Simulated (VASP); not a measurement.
# Where the states of TaSi₂ lie

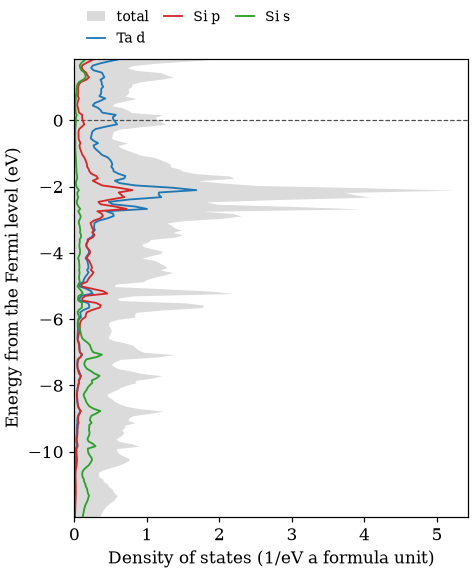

TaSi₂, hexagonal, space group P6₂22 (No. 180), a = 4.807 Å and c = 6.594 Å. Calculated in VASP with the PBE functional (a plane-wave cutoff of 450 eV and 11 × 11 × 7 k-points). The cell was relaxed with PBE. Zero is the Fermi level.

The density of states at the Fermi level is 1.2 per eV and formula unit. Free of electron–phonon enhancement, the electronic heat capacity that goes with it has γ = 2.8 mJ/(mol K²). What lies between the atoms' spheres is in the total alone. Spin–orbit coupling is left out; with Ta in the crystal it would split and shift some of these bands.

Run time: 1.9 min on 2 MPI ranks of Intel Xeon 6975P-C (Granite Rapids), shared host (VASP, SCF and DOS, PBE, TaSi2, 9 atoms, k-mesh 11×11×7, cutoff 450 eV).
